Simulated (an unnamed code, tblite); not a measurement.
# The cluster CrCl₃: spin-state energies by level

Is the doublet the ground state of the cluster CrCl₃? Other spin states are computed and compared level by level.

The runs use the unnamed code, Gaussian basis; as each input shows.

Levels to be run: quartet, relaxed (GFN1-xTB, GFN2-xTB, PBE0-D4/def2-TZVP, PBE-D4/def2-TZVP, r2SCAN-D4/def2-TZVP, HF/def2-TZVP, CAM-B3LYP-D4/def2-TZVP, LDA/def2-TZVP, r2SCAN0-D4/def2-TZVP, HSE06-D4/def2-TZVP, revPBE-D4/def2-TZVP, ωB97M-V/def2-TZVP, HF/STO-3G, CCSD(T)/def2-SVP, MP2/def2-TZVP, RPA/def2-TZVP); sextet, relaxed (GFN1-xTB, GFN2-xTB, PBE0-D4/def2-TZVP, PBE-D4/def2-TZVP, r2SCAN-D4/def2-TZVP, HF/def2-TZVP, CAM-B3LYP-D4/def2-TZVP, LDA/def2-TZVP, r2SCAN0-D4/def2-TZVP, HSE06-D4/def2-TZVP, revPBE-D4/def2-TZVP, ωB97M-V/def2-TZVP, HF/STO-3G, CCSD(T)/def2-SVP, MP2/def2-TZVP, RPA/def2-TZVP); the doublet's energies come from earlier runs.

## (1) The relaxed structure

The doublet was relaxed beforehand with r2SCAN-D4/def2-SVP. At that level it is the lowest of the isomers that a small search found.

4 atoms, charge 0, spin multiplicity 2.

Atoms are counted from 1 here; the program's logs count them from 0.

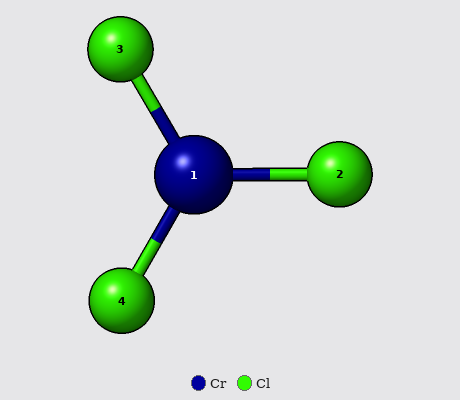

The structure; chromium blue, chlorine green; atoms are numbered from 1 in the order of the file.

No spin-orbit coupling is included.

## (2) Relaxing the quartet

Contents of in.yaml:

```yaml
crystal:
  periodic: [false, false, false]
  atoms:
    - {symbol: Cr, position_ang: [-0.000092, -0.000081, 0.000189]}
    - {symbol: Cl, position_ang: [-1.134821, -1.720877, 0.500385]}
    - {symbol: Cl, position_ang: [2.118575, -0.068102, 0.073961]}
    - {symbol: Cl, position_ang: [-0.983672, 1.789069, -0.574545]}
basis:
  gaussian: {orbitals: def2-SVP}
magnetization: {spin_polarized: true, initial_magnetization: 3}
hamiltonian: {xc: r2scan, dispersion: d4}
scf: {omitted_lower_state_checks: [starts]}
output: {orbitals: {seedname: orbitals}}
relax: {f_tol: 0.02, max_steps: 100}
```

The run is started by

```bash
$ dft run in.yaml --threads 2 --pin off --events-out ev --progress --plain --max-ram 4352MiB
```

Output, cut to the lines that bear on the results:

```text
Functional definition: r2SCAN
  name "r2SCAN"
  cite "Furness, Kaplan, Ning, Perdew & Sun, J. Phys. Chem. Lett. 11, 8208 (2020) doi:10.1021/acs.jpclett.0c02405"
  cite "Furness, Kaplan, Ning, Perdew & Sun, J. Phys. Chem. Lett. 11, 9248 (2020) doi:10.1021/acs.jpclett.0c03077"
  parent r2scan
[...]
982 factors; their error is unknown
[...]
mean field -65975.21215233 eV, -2424.5443269932 hartree, gradient 1.6e-5 eV, S^2 3.861949; 0 other end points of the search recorded, 0 dependent functions left out
[...]
reference -65975.21220493 eV, -2424.5443289260 hartree; 39, 36 occupied and 46, 49 virtual orbitals, 982 factors
[...]
mean field -65975.22597734 eV, -2424.5448350529 hartree, gradient 8.1e-6 eV, S^2 3.854197; 0 other end points of the search recorded, 0 dependent functions left out
[...]
reference -65975.22603072 eV, -2424.5448370146 hartree; 39, 36 occupied and 46, 49 virtual orbitals, 982 factors
Total energy: -65975.26105787 eV, -2424.5461242385 hartree
Atom 0 at    -0.004801     0.058958     0.191791 Å, force    -0.000306     0.001160     0.004784 eV/Å
Atom 1 at    -1.132249    -1.739044     0.436056 Å, force     0.006935     0.009985    -0.004580 eV/Å
Atom 2 at     2.118649    -0.087943     0.010117 Å, force    -0.012962     0.000203    -0.002119 eV/Å
Atom 3 at    -0.981609     1.768037    -0.637973 Å, force     0.006333    -0.011348     0.001914 eV/Å
Dipole moment:    -0.004882     0.059960     0.195065 e Å
Checks for a lower state left out: starts
```

Wall time 27 s (2 threads of Intel Xeon 6975P-C, shared host).

Along the way:

| step | energy from step 1 (eV) | largest force component (eV/Å) |
| --- | --- | --- |
| 1 | 0.0000 | 0.2211 |
| 2 | -0.0044 | 0.0416 |
| 3 | -0.0046 | 0.0013 |
| 4 | -0.0052 | 0.0248 |
| 5 | -0.0128 | 0.0337 |
| 6 | -0.0131 | 0.0282 |
| 7 | -0.0138 | 0.0130 |

The force was under the threshold of 0.02 eV/Å already at step 3, but the program went on to step 7.

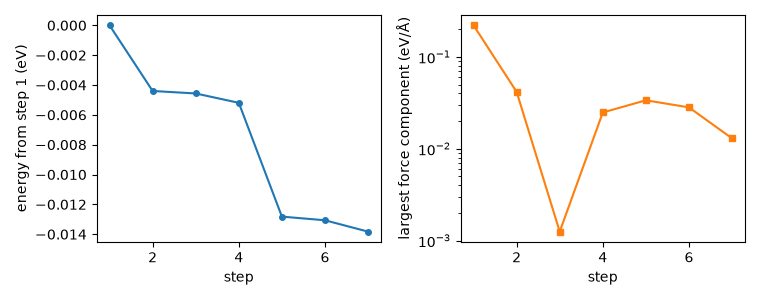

Energy and largest force along the relaxation.

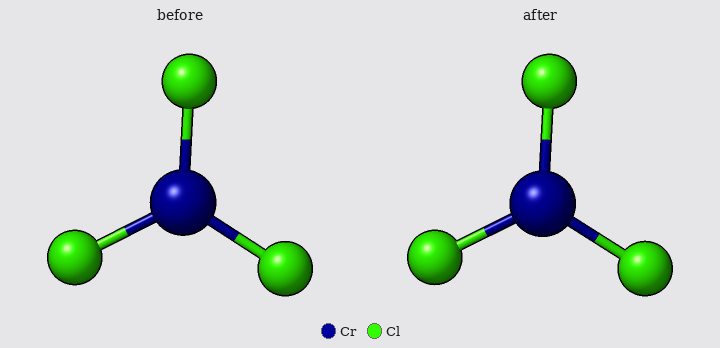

The geometry before (left) and after (right).

Close pairs (by a distance rule), those that changed most:

| bond | before (Å) | after (Å) | change (Å) |
| --- | --- | --- | --- |
| Cr1–Cl3 | 2.121 | 2.136 | +0.015 |
| Cr1–Cl4 | 2.121 | 2.136 | +0.015 |
| Cr1–Cl2 | 2.121 | 2.136 | +0.015 |

## (3) Quartet, first pass, PBE0-D4/def2-SVP

start.molden holds the orbitals of an earlier run on this state, given as this run's starting guess.

Contents of in.yaml:

```yaml
crystal:
  periodic: [false, false, false]
  atoms:
    - {symbol: Cr, position_ang: [-0.004801, 0.058958, 0.191791]}
    - {symbol: Cl, position_ang: [-1.132249, -1.739044, 0.436056]}
    - {symbol: Cl, position_ang: [2.118649, -0.087943, 0.010117]}
    - {symbol: Cl, position_ang: [-0.981609, 1.768037, -0.637973]}
basis:
  gaussian: {orbitals: def2-SVP, initial_orbitals: start.molden}
magnetization: {spin_polarized: true, initial_magnetization: 3}
hamiltonian: {xc: pbe0, dispersion: d4}
output: {orbitals: {seedname: orbitals}}
```

Same command.

Output, cut to the lines that bear on the results:

```text
Functional definition: PBE0
  name "PBE0"
  cite "Adamo & Barone, J. Chem. Phys. 110, 6158 (1999) doi:10.1063/1.478522"
  cite "Perdew, Burke & Ernzerhof, Phys. Rev. Lett. 77, 3865 (1996) doi:10.1103/PhysRevLett.77.3865"
  parent pbe
[...]
832 factors; integrals over basis functions are off by at most 3.7e-4 eV
[...]
mean field -65959.41462946 eV, -2423.9637787355 hartree, gradient 1.1e-5 eV, S^2 3.850842; 6 other end points of the search recorded, 0 dependent functions left out
reference -65959.41469625 eV, -2423.9637811902 hartree; 39, 36 occupied and 46, 49 virtual orbitals, 832 factors
Total energy: -65959.55224283 eV, -2423.9688359339 hartree
```

It took 7 s on 2 threads of Intel Xeon 6975P-C, shared host.

From the report: HOMO -8.64 eV, LUMO -4.88 eV (over both spins); ⟨S²⟩ 3.851 (pure: 3.75).

## (4) Quartet, GFN1-xTB

Tight binding, by tblite at 300 K electronic temperature and without a spin-polarisation term:

```python
tblite.interface.Calculator('GFN1-xTB', numbers, positions, charge=0, uhf=3).singlepoint()
```

Energy -399.0531 eV.

## (5) Quartet, GFN2-xTB

Tight binding, by tblite at 300 K electronic temperature and without a spin-polarisation term:

```python
tblite.interface.Calculator('GFN2-xTB', numbers, positions, charge=0, uhf=3).singlepoint()
```

Energy -429.4181 eV.

## (6) Quartet, PBE0-D4/def2-TZVP

in.yaml, as its differences from that of step 3:

```diff
@@ -8,5 +8,6 @@
 basis:
-  gaussian: {orbitals: def2-SVP, initial_orbitals: start.molden}
+  gaussian: {orbitals: def2-TZVP, initial_orbitals: start.molden}
 magnetization: {spin_polarized: true, initial_magnetization: 3}
 hamiltonian: {xc: pbe0, dispersion: d4}
+scf: {omitted_lower_state_checks: [starts]}
 output: {orbitals: {seedname: orbitals}}
```

Launched as before.

Output, cut to the lines that bear on the results:

```text
Functional definition: PBE0
  name "PBE0"
  cite "Adamo & Barone, J. Chem. Phys. 110, 6158 (1999) doi:10.1063/1.478522"
  cite "Perdew, Burke & Ernzerhof, Phys. Rev. Lett. 77, 3865 (1996) doi:10.1103/PhysRevLett.77.3865"
  parent pbe
[...]
1293 factors; their error is unknown
[...]
mean field -65976.58669946 eV, -2424.5948406685 hartree, gradient 2.7e-5 eV, S^2 3.830054; 0 other end points of the search recorded, 0 dependent functions left out
reference -65976.58673293 eV, -2424.5948418986 hartree; 39, 36 occupied and 117, 120 virtual orbitals, 1293 factors
Total energy: -65976.72427952 eV, -2424.5998966423 hartree
Checks for a lower state left out: starts
```

Run time: 4.9 s. Hardware: 2 threads of Intel Xeon 6975P-C, shared host; peak memory 0.6 GiB.

Report: HOMO -8.72 eV, LUMO -4.78 eV (over both spins); ⟨S²⟩ 3.830 (pure: 3.75).

## (7) Quartet, PBE-D4/def2-TZVP

in.yaml, as its differences from that of step 6:

```diff
@@ -10,3 +10,3 @@
 magnetization: {spin_polarized: true, initial_magnetization: 3}
-hamiltonian: {xc: pbe0, dispersion: d4}
+hamiltonian: {xc: pbe, dispersion: d4}
 scf: {omitted_lower_state_checks: [starts]}
```

Launched as before.

Output, cut to the lines that bear on the results:

```text
Functional definition: PBE
  name "PBE"
  cite "Perdew, Burke & Ernzerhof, Phys. Rev. Lett. 77, 3865 (1996) doi:10.1103/PhysRevLett.77.3865"
  parent pbe
[...]
1197 factors; their error is unknown
[...]
mean field -65973.69200083 eV, -2424.4884624558 hartree, gradient 2.6e-5 eV, S^2 3.809744; 0 other end points of the search recorded, 0 dependent functions left out
reference -65973.69204704 eV, -2424.4884641542 hartree; 39, 36 occupied and 117, 120 virtual orbitals, 1197 factors
Total energy: -65973.85100190 eV, -2424.4943056373 hartree
Checks for a lower state left out: starts
```

Wall time 2.3 s (2 threads of Intel Xeon 6975P-C, shared host).

From the report: HOMO -6.47 eV, LUMO -5.44 eV (over both spins); ⟨S²⟩ 3.810 (pure: 3.75).

## (8) Quartet, r2SCAN-D4/def2-TZVP

in.yaml, as its differences from that of step 7:

```diff
@@ -10,3 +10,3 @@
 magnetization: {spin_polarized: true, initial_magnetization: 3}
-hamiltonian: {xc: pbe, dispersion: d4}
+hamiltonian: {xc: r2scan, dispersion: d4}
 scf: {omitted_lower_state_checks: [starts]}
```

Same command.

Output, cut to the lines that bear on the results:

```text
Functional definition: r2SCAN
  name "r2SCAN"
  cite "Furness, Kaplan, Ning, Perdew & Sun, J. Phys. Chem. Lett. 11, 8208 (2020) doi:10.1021/acs.jpclett.0c02405"
  cite "Furness, Kaplan, Ning, Perdew & Sun, J. Phys. Chem. Lett. 11, 9248 (2020) doi:10.1021/acs.jpclett.0c03077"
  parent r2scan
[...]
1197 factors; their error is unknown
[...]
mean field -65992.09000051 eV, -2425.1645764734 hartree, gradient 2.4e-5 eV, S^2 3.839886; 0 other end points of the search recorded, 0 dependent functions left out
reference -65992.09001557 eV, -2425.1645770270 hartree; 39, 36 occupied and 117, 120 virtual orbitals, 1197 factors
Total energy: -65992.12504272 eV, -2425.1658642509 hartree
Checks for a lower state left out: starts
```

It took 6 s on 2 threads of Intel Xeon 6975P-C, shared host.

From the report: HOMO -7.11 eV, LUMO -5.65 eV (over both spins); ⟨S²⟩ 3.840 (pure: 3.75).

## (9) Quartet, HF/def2-TZVP

in.yaml, as its differences from that of step 8:

```diff
@@ -10,3 +10,3 @@
 magnetization: {spin_polarized: true, initial_magnetization: 3}
-hamiltonian: {xc: r2scan, dispersion: d4}
+hamiltonian: {xc: hf}
 scf: {omitted_lower_state_checks: [starts]}
```

Launched as before.

Output, cut to the lines that bear on the results:

```text
Functional definition: HF
  name "HF"
  cite "Fock, Z. Phys. 61, 126 (1930) doi:10.1007/BF01340294"
  parent pbe
[...]
1051 factors; integrals over basis functions are off by at most 8.0e-4 eV
[...]
mean field -65905.49154656 eV, -2421.9821419895 hartree, gradient 2.3e-5 eV, S^2 3.800294; 0 other end points of the search recorded, 0 dependent functions left out
reference -65905.49154656 eV, -2421.9821419895 hartree; 39, 36 occupied and 117, 120 virtual orbitals, 1051 factors
Total energy: -65905.49154656 eV, -2421.9821419895 hartree
Checks for a lower state left out: starts
```

Wall time 3.3 s (2 threads of Intel Xeon 6975P-C, shared host).

Report: HOMO -12.50 eV, LUMO -0.45 eV (over both spins); ⟨S²⟩ 3.800 (pure: 3.75).

## (10) Quartet, CAM-B3LYP-D4/def2-TZVP

in.yaml, as its differences from that of step 9:

```diff
@@ -10,3 +10,3 @@
 magnetization: {spin_polarized: true, initial_magnetization: 3}
-hamiltonian: {xc: hf}
+hamiltonian: {xc: {name: CAM-B3LYP}, dispersion: d4}
 scf: {omitted_lower_state_checks: [starts]}
```

Launched as before.

Output, cut to the lines that bear on the results:

```text
Functional definition: CAM-B3LYP
  name "CAM-B3LYP"
  cite "Yanai, Tew & Handy, Chem. Phys. Lett. 393, 51 (2004) doi:10.1016/j.cplett.2004.06.011"
  cite "Iikura, Tsuneda, Yanai & Hirao, J. Chem. Phys. 115, 3540 (2001) doi:10.1063/1.1383587"
  cite "Becke, Phys. Rev. A 38, 3098 (1988) doi:10.1103/PhysRevA.38.3098"
  cite "Lee, Yang & Parr, Phys. Rev. B 37, 785 (1988) doi:10.1103/PhysRevB.37.785"
[...]
1275 factors; their error is unknown
232 factors; integrals over basis functions are off by at most 2.2e-5 eV
[...]
mean field -65997.05112466 eV, -2425.3468944232 hartree, gradient 2.6e-5 eV, S^2 3.811319; 0 other end points of the search recorded, 0 dependent functions left out
reference -65997.05125191 eV, -2425.3468990997 hartree; 39, 36 occupied and 117, 120 virtual orbitals, 1275 factors
Total energy: -65997.19666976 eV, -2425.3522431070 hartree
Checks for a lower state left out: starts
```

Run time: 12 s. Hardware: 2 threads of Intel Xeon 6975P-C, shared host; peak memory 0.97 GiB.

HOMO -10.17 eV, LUMO -3.70 eV (over both spins); ⟨S²⟩ 3.811 (pure: 3.75).

## (11) Quartet, LDA/def2-TZVP

in.yaml, as its differences from that of step 10:

```diff
@@ -10,3 +10,3 @@
 magnetization: {spin_polarized: true, initial_magnetization: 3}
-hamiltonian: {xc: {name: CAM-B3LYP}, dispersion: d4}
+hamiltonian: {xc: lda}
 scf: {omitted_lower_state_checks: [starts]}
```

Same command.

Output, cut to the lines that bear on the results:

```text
Functional definition: SPW92
  name "SPW92"
  cite "Dirac, Proc. Camb. Phil. Soc. 26, 376 (1930) doi:10.1017/S0305004100016108"
  cite "Slater, Phys. Rev. 81, 385 (1951) doi:10.1103/PhysRev.81.385"
  cite "Perdew & Wang, Phys. Rev. B 45, 13244 (1992) doi:10.1103/PhysRevB.45.13244"
[...]
1197 factors; their error is unknown
[...]
mean field -65812.87057807 eV, -2418.5783841781 hartree, gradient 1.8e-5 eV, S^2 3.807382; 0 other end points of the search recorded, 0 dependent functions left out
reference -65812.87062089 eV, -2418.5783857517 hartree; 39, 36 occupied and 117, 120 virtual orbitals, 1197 factors
Total energy: -65812.87062089 eV, -2418.5783857517 hartree
Checks for a lower state left out: starts
```

It took 1.3 s on 2 threads of Intel Xeon 6975P-C, shared host.

Report: HOMO -6.50 eV, LUMO -5.67 eV (over both spins); ⟨S²⟩ 3.807 (pure: 3.75).

## (12) Quartet, r2SCAN0-D4/def2-TZVP

in.yaml, as its differences from that of step 11:

```diff
@@ -10,3 +10,3 @@
 magnetization: {spin_polarized: true, initial_magnetization: 3}
-hamiltonian: {xc: lda}
+hamiltonian: {xc: {name: r2SCAN0}, dispersion: d4}
 scf: {omitted_lower_state_checks: [starts]}
```

The command is unchanged.

Output, cut to the lines that bear on the results:

```text
Functional definition: r2SCAN0
  name "r2SCAN0"
  cite "Bursch, Neugebauer, Ehlert & Grimme, J. Chem. Phys. 156, 134105 (2022) doi:10.1063/5.0086040"
  cite "Furness, Kaplan, Ning, Perdew & Sun, J. Phys. Chem. Lett. 11, 8208 (2020) doi:10.1021/acs.jpclett.0c02405"
  cite "Furness, Kaplan, Ning, Perdew & Sun, J. Phys. Chem. Lett. 11, 9248 (2020) doi:10.1021/acs.jpclett.0c03077"
  parent r2scan
[...]
1293 factors; their error is unknown
[...]
mean field -65990.51638293 eV, -2425.1067470941 hartree, gradient 2.4e-5 eV, S^2 3.846576; 0 other end points of the search recorded, 0 dependent functions left out
reference -65990.51639446 eV, -2425.1067475178 hartree; 39, 36 occupied and 117, 120 virtual orbitals, 1293 factors
Total energy: -65990.56069803 eV, -2425.1083756441 hartree
Checks for a lower state left out: starts
```

Run time: 18 s. Hardware: 2 threads of Intel Xeon 6975P-C, shared host; peak memory 0.97 GiB.

From the report: HOMO -9.07 eV, LUMO -4.88 eV (over both spins); ⟨S²⟩ 3.847 (pure: 3.75).

## (13) Quartet, HSE06-D4/def2-TZVP

in.yaml, as its differences from that of step 12:

```diff
@@ -10,3 +10,3 @@
 magnetization: {spin_polarized: true, initial_magnetization: 3}
-hamiltonian: {xc: {name: r2SCAN0}, dispersion: d4}
+hamiltonian: {xc: hse06, dispersion: d4}
 scf: {omitted_lower_state_checks: [starts]}
```

Same command.

Output, cut to the lines that bear on the results:

```text
Functional definition: HSE06
  name "HSE06"
  cite "Heyd, Scuseria & Ernzerhof, J. Chem. Phys. 118, 8207 (2003) doi:10.1063/1.1564060"
  cite "Krukau, Vydrov, Izmaylov & Scuseria, J. Chem. Phys. 125, 224106 (2006) doi:10.1063/1.2404663"
  cite "Heyd & Scuseria, J. Chem. Phys. 120, 7274 (2004) doi:10.1063/1.1668634"
  cite "Ernzerhof & Perdew, J. Chem. Phys. 109, 3313 (1998) doi:10.1063/1.476928"
[...]
1293 factors; their error is unknown
76 factors; integrals over basis functions are off by at most 3.2e-6 eV
[...]
mean field -65975.77082804 eV, -2424.5648579468 hartree, gradient 1.5e-5 eV, S^2 3.832080; 0 other end points of the search recorded, 0 dependent functions left out
reference -65975.77087260 eV, -2424.5648595844 hartree; 39, 36 occupied and 117, 120 virtual orbitals, 1293 factors
Total energy: -65975.90238747 eV, -2424.5696926666 hartree
Checks for a lower state left out: starts
```

Run time: 5.5 s. Hardware: 2 threads of Intel Xeon 6975P-C, shared host; peak memory 0.64 GiB.

From the report: HOMO -8.30 eV, LUMO -5.15 eV (over both spins); ⟨S²⟩ 3.832 (pure: 3.75).

## (14) Quartet, revPBE-D4/def2-TZVP

in.yaml, as its differences from that of step 13:

```diff
@@ -10,3 +10,3 @@
 magnetization: {spin_polarized: true, initial_magnetization: 3}
-hamiltonian: {xc: hse06, dispersion: d4}
+hamiltonian: {xc: {name: revPBE}, dispersion: d4}
 scf: {omitted_lower_state_checks: [starts]}
```

Launched as before.

Output, cut to the lines that bear on the results:

```text
Functional definition: revPBE
  name "revPBE"
  cite "Zhang & Yang, Phys. Rev. Lett. 80, 890 (1998) doi:10.1103/PhysRevLett.80.890"
  cite "Perdew, Burke & Ernzerhof, Phys. Rev. Lett. 77, 3865 (1996) doi:10.1103/PhysRevLett.77.3865"
[...]
1197 factors; their error is unknown
[...]
mean field -65985.56534683 eV, -2424.9247998735 hartree, gradient 2.0e-5 eV, S^2 3.813046; 0 other end points of the search recorded, 0 dependent functions left out
reference -65985.56540450 eV, -2424.9248019926 hartree; 39, 36 occupied and 117, 120 virtual orbitals, 1197 factors
Total energy: -65985.92188709 eV, -2424.9379024864 hartree
Checks for a lower state left out: starts
```

Wall time 2.5 s (2 threads of Intel Xeon 6975P-C, shared host).

HOMO -6.44 eV, LUMO -5.38 eV (over both spins); ⟨S²⟩ 3.813 (pure: 3.75).

## (15) Quartet, ωB97M-V/def2-TZVP

in.yaml, as its differences from that of step 14:

```diff
@@ -10,3 +10,3 @@
 magnetization: {spin_polarized: true, initial_magnetization: 3}
-hamiltonian: {xc: {name: revPBE}, dispersion: d4}
+hamiltonian: {xc: {name: wB97M-V}}
 scf: {omitted_lower_state_checks: [starts]}
```

Same command.

Output, cut to the lines that bear on the results:

```text
Functional definition: wB97M-V
  name "wB97M-V"
  cite "Mardirossian & Head-Gordon, J. Chem. Phys. 144, 214110 (2016) doi:10.1063/1.4952647"
  cite "Becke, J. Chem. Phys. 107, 8554 (1997) doi:10.1063/1.475007"
  cite "Vydrov & Van Voorhis, J. Chem. Phys. 133, 244103 (2010) doi:10.1063/1.3521275"
  # Of w^i u^j: cxij and so on, Table III.
[...]
  gx(w, u) = 1 - cx + cx01*u + cx10*w
[...]
1248 factors; their error is unknown
212 factors; integrals over basis functions are off by at most 3.6e-5 eV
[...]
mean field -65990.80922749 eV, -2425.1175089331 hartree, gradient 2.3e-5 eV, S^2 3.813588; 0 other end points of the search recorded, 0 dependent functions left out
reference -65990.80927961 eV, -2425.1175108486 hartree; 39, 36 occupied and 117, 120 virtual orbitals, 1248 factors
Total energy: -65990.80927961 eV, -2425.1175108486 hartree
Checks for a lower state left out: starts
```

Run time: 30 s. Hardware: 2 threads of Intel Xeon 6975P-C, shared host; peak memory 1.1 GiB.

HOMO -11.10 eV, LUMO -2.70 eV (over both spins); ⟨S²⟩ 3.814 (pure: 3.75).

## (16) Quartet, HF/STO-3G

in.yaml, as its differences from that of step 15:

```diff
@@ -8,5 +8,5 @@
 basis:
-  gaussian: {orbitals: def2-TZVP, initial_orbitals: start.molden}
+  gaussian: {orbitals: STO-3G}
 magnetization: {spin_polarized: true, initial_magnetization: 3}
-hamiltonian: {xc: {name: wB97M-V}}
+hamiltonian: {xc: hf}
 scf: {omitted_lower_state_checks: [starts]}
```

Launched as before.

Output, cut to the lines that bear on the results:

```text
Functional definition: HF
  name "HF"
  cite "Fock, Z. Phys. 61, 126 (1930) doi:10.1007/BF01340294"
  parent pbe
[...]
533 factors; integrals over basis functions are off by at most 3.8e-4 eV
[...]
mean field -65209.29552439 eV, -2396.3974100734 hartree, gradient 3.1e-6 eV, S^2 3.771357; 0 other end points of the search recorded, 0 dependent functions left out
reference -65209.29552439 eV, -2396.3974100734 hartree; 39, 36 occupied and 6, 9 virtual orbitals, 533 factors
Total energy: -65209.29552439 eV, -2396.3974100734 hartree
Checks for a lower state left out: starts
```

Run time: 0.55 s. Hardware: 2 threads of Intel Xeon 6975P-C, shared host.

From the report: HOMO -10.70 eV, LUMO 3.32 eV (over both spins); ⟨S²⟩ 3.771 (pure: 3.75).

## (17) Quartet, CCSD(T)/def2-SVP

in.yaml, as its differences from that of step 16:

```diff
@@ -8,6 +8,6 @@
 basis:
-  gaussian: {orbitals: STO-3G}
+  gaussian: {orbitals: def2-SVP, initial_orbitals: start.molden}
 magnetization: {spin_polarized: true, initial_magnetization: 3}
-hamiltonian: {xc: hf}
-scf: {omitted_lower_state_checks: [starts]}
+correlation: {method: ccsd_t}
+scf: {omitted_lower_state_checks: [starts, cluster_reference]}
 output: {orbitals: {seedname: orbitals}}
```

Launched as before.

Output, cut to the lines that bear on the results:

```text
Functional definition: HF
  name "HF"
  cite "Fock, Z. Phys. 61, 126 (1930) doi:10.1007/BF01340294"
  parent pbe
[...]
832 factors; integrals over basis functions are off by at most 3.7e-4 eV
[...]
mean field -65888.15784183 eV, -2421.3451400897 hartree, gradient 1.3e-6 eV, S^2 3.837430; 0 other end points of the search recorded, 0 dependent functions left out
[...]
reference -65888.15784183 eV, -2421.3451400897 hartree; 19, 16 occupied and 46, 49 virtual orbitals, 832 factors
second order -17.99527237 eV of doubles, -0.00000000 eV of singles
cycle   1  -18.35793148 eV  change   -3.6e-1 eV  update   1.9e-1
[...]
cycle  18  -19.30658823 eV  change   -9.0e-6 eV  update   8.9e-6
perturbative correction -0.82869169 eV, -0.0304538581 hartree
Total energy: -65908.29312175 eV, -2422.0850979787 hartree
Checks for a lower state left out: starts, cluster_reference
```

It took 6 s on 2 threads of Intel Xeon 6975P-C, shared host.

From the report: Hartree-Fock HOMO -12.32 eV, LUMO -1.18 eV (over both spins); ⟨S²⟩ 3.837 (pure: 3.75); T1 0.039.

(Continued in part 2 of 3.)
